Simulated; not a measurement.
**CuNi3: parallel and opposed starts**

Does CuNi3 prefer parallel or opposed moments?

Program: an electronic-structure code. Level of theory: PBEsol; plane-wave spin-polarised DFT, collinear, PAW, self-consistent single point; PAW set soft_1. Results are calculated unless marked as measured.

## (1) Set-up

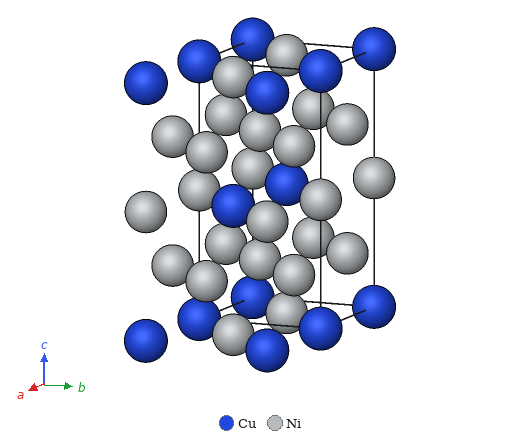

The cell as given, slightly off an axis (copper blue, nickel light grey). 2×1×1 cells are drawn. This picture shows the conventional cell, with its axes. Some periodic images of atoms are drawn too.

Coordinates:

```cif
data_structure
_symmetry_space_group_name_H-M 'P 1'
_symmetry_Int_Tables_number 1
_cell_length_a 4.2666
_cell_length_b 4.2666
_cell_length_c 4.2666
_cell_angle_alpha 131.387
_cell_angle_beta 131.387
_cell_angle_gamma 71.199
_cell_volume 42.80
loop_
_atom_site_label
_atom_site_type_symbol
_atom_site_fract_x
_atom_site_fract_y
_atom_site_fract_z
_atom_site_occupancy
Cu1 Cu 0.00000 0.00000 0.00000 1
Ni2 Ni 0.75000 0.25000 0.50000 1
Ni3 Ni 0.25000 0.75000 0.50000 1
Ni4 Ni 0.50000 0.50000 0.00000 1
```

## (2) Order 1, typed as ferro +++

The first start has every moment pointing the same way.

The input, input.yaml:

```yaml
crystal:
  lattice:
    - [-1.75621184, 1.75621184, 3.46917857]
    - [1.75621184, -1.75621184, 3.46917857]
    - [1.75621184, 1.75621184, -3.46917857]
  atoms:
    - { symbol: Cu, position: [0.0, 0.0, 0.0] }
    - { symbol: Ni, position: [0.75, 0.25, 0.5], spin: 1.0 }
    - { symbol: Ni, position: [0.25, 0.75, 0.5], spin: 1.0 }
    - { symbol: Ni, position: [0.5, 0.5, 0.0], spin: 1.0 }
magnetization:
  spin_polarized: true
kpoints:
  mp_grid: { grid: [16, 16, 16] }
hamiltonian:
  xc: pbesol
  pseudopotentials: { kind: paw, paw: { folder: soft_1 }, xc_functional: pbe }
scf:
  occupations: { method: fermi_dirac, width: 0.1 }
  lower_state_search: "off"
checkpoint:
  write: ground.run
  compress: false
  write_wavefunctions: false
  write_every: 100000
```

Run with:

```
$ dft run input.yaml --threads 4 --pin off --max-ram 8192MiB --backend cpu --events-out ev --progress --plain --runs-dir out
```

The runs that follow: start 2: ferri ++−; start 3: antiferro q=(0,1/2,0) +−+−+−; start 4: antiferro q=(1/2,1/2,1/2) +−−++−; order 5, typed as antiferro q=(0,0,1/2) +−+−+−; the states side by side. Settings of the main run: cutoff 420 eV, 16×16×16 k-mesh, Fermi-Dirac occupations, smearing width 0.1 eV, search for lower states off, start orbitals atoms, PAW set soft 1.

Q: Predict the largest site moment in that state and net moment a cell in that state.

The site moments add up to 1.54 μB, near the cell's 1.46 μB; the space between the atoms is polarised against them. Symmetry leaves 3 kinds of site among the 4 atoms, and equivalent atoms carry values of equal size. Of the runs that finished, the ferromagnetic state from the start «ferro +++» lies lowest, with moments up to 0.522 μB, 13 meV a magnetic atom below the next, a non-magnetic state.

* lowest state found: ferromagnetic (started as ferro +++)
* largest site moment in that state: 0.522 μB
* net moment a cell in that state: 1.46 μB
* next state: non-magnetic, 12.6 meV a magnetic atom higher

That difference is the free energy gained by forming the moments at this smearing; at zero width it is larger. 4 of 5 starts lost or turned typed moments, so their energies belong to the state reached, not the one typed. These are free energies at a smearing of 0.1 eV; extrapolated to zero width the step to the next state is 23.8 meV a magnetic atom.

Measured cost of this study's runs, whether or not they are used above (SCF, PBEsol, spin-polarised, CuNi3, cutoff 420 eV), all on 4 threads of Arm Neoverse V2, shared host:

| atoms | k-mesh | runs | wall time |
| --- | --- | --- | --- |
| 4 | 16×16×16 | 2 | 31 to 34 s each |
| 8 | 16×8×16 | 1 | 2.9 min |
| 8 | 8×16×16 | 1 | 91 s |
| 8 | 16×16×8 | 1 | 3 min |

[Logs and program files are shortened in this print: banners, set-up blocks, solver, clock and traceback lines can be left out without a mark of their own.]

[Logs are printed without paths, hosts, clocks, repeated set-up lines and the standing remarks that a program may print on its own settings, such as how far it seeks lower states.]

[Hosts, paths, dates, database ids (printed as entryN), source tags and the programs' standing remarks are cut or masked in the printed files.]

[Where a cell is said to come from a database of computed structures, the database is the Materials Project.]
